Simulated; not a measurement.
The structure in question:

```
Cu O
1.0
     4.68370    0.00000    0.00000
     0.00000    3.42260    0.00000
    -0.85003    0.00000    5.05787
Cu O
4 4
Direct
  0.25000 0.25000 0.00000
  0.25000 0.75000 0.50000
  0.75000 0.75000 0.00000
  0.75000 0.25000 0.50000
  0.50000 0.91840 0.25000
  0.50000 0.08160 0.75000
  0.00000 0.41840 0.25000
  0.00000 0.58160 0.75000
```

Q: Characterise the structure given above.

A: Chemical formula CuO. It belongs to space group C2/c (No. 15) and has a base-centred monoclinic lattice. One cell contains 4 Cu, 4 O, 8 atoms in all. Each Cu atom is coordinated by four O in a distorted square planar arrangement at 1.95 to 1.96 Å. Each O atom is coordinated by four Cu at 1.95 to 1.96 Å. Not all metal-metal contacts are counted. The bonds build a three-dimensional framework.

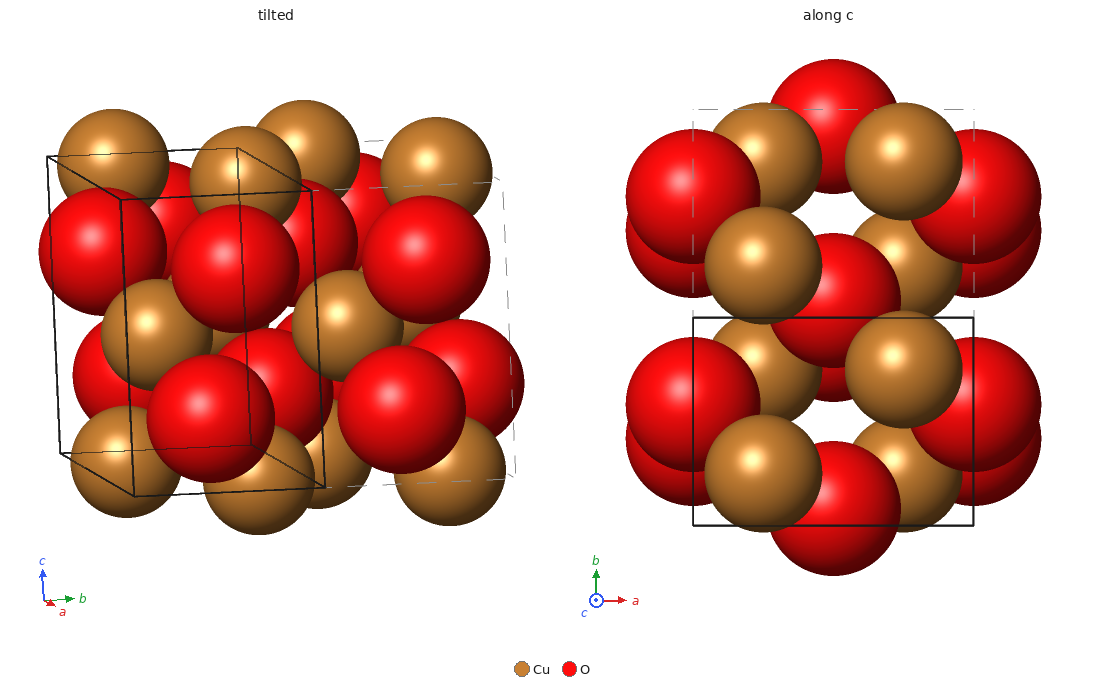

The figure gives a space-filling picture of the atoms, viewed slightly off an axis and along the c axis. The picture spans 1×2×1 cells, one conventional unit cell being drawn with solid lines. Colours: copper orange, oxygen red.

The initial geometry was a structure as deposited in the Crystallography Open Database. Earlier steps of the study may have refined or changed the cell and positions. It went into a calculation with the program.

At this level of theory the cell isn't at rest (compressed, at 6 GPa), so its distances can differ from those at equilibrium, the more so the softer the solid.

Time and hardware: the run behind this (4 atoms in its input) took 16 s of wall time on 4 threads of Arm Neoverse V2, with a peak memory of 0.65 GiB. Launch command: `dft run input.yaml --threads 4 --pin off --max-ram 10240MiB --backend cpu --events-out ev --progress --plain --runs-dir out`. The host was shared, so the time is rough. The program was a development build.
